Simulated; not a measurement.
# K₂Hg₃S₄ seen along its three axes

K₂Hg₃S₄ (space group Pbcn, No. 60), with a = 10.409 Å, b = 6.650 Å and c = 13.523 Å. This is the relaxed structure, by PBEsol.

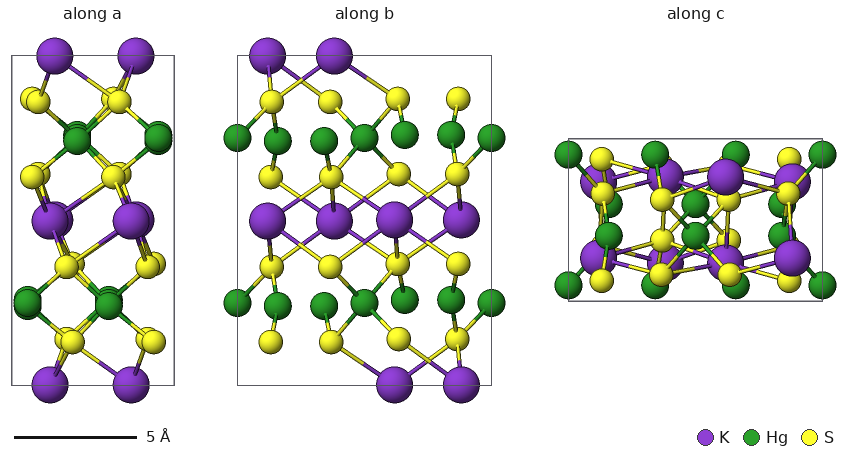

All three outlines are rectangles: b and c (6.65 by 13.52 Å) down a, a and c (10.41 by 13.52 Å) down b and a and b (10.41 by 6.65 Å) down c.

Whether K₂Hg₃S₄ takes this structure at room conditions isn't tested here.

Measured cost: 5.8 min on 4 threads of Arm Neoverse V1, shared host (cell relaxation, PBEsol, K2Hg3S4, 36 atoms, k-mesh 3×4×2, cutoff 420 eV).
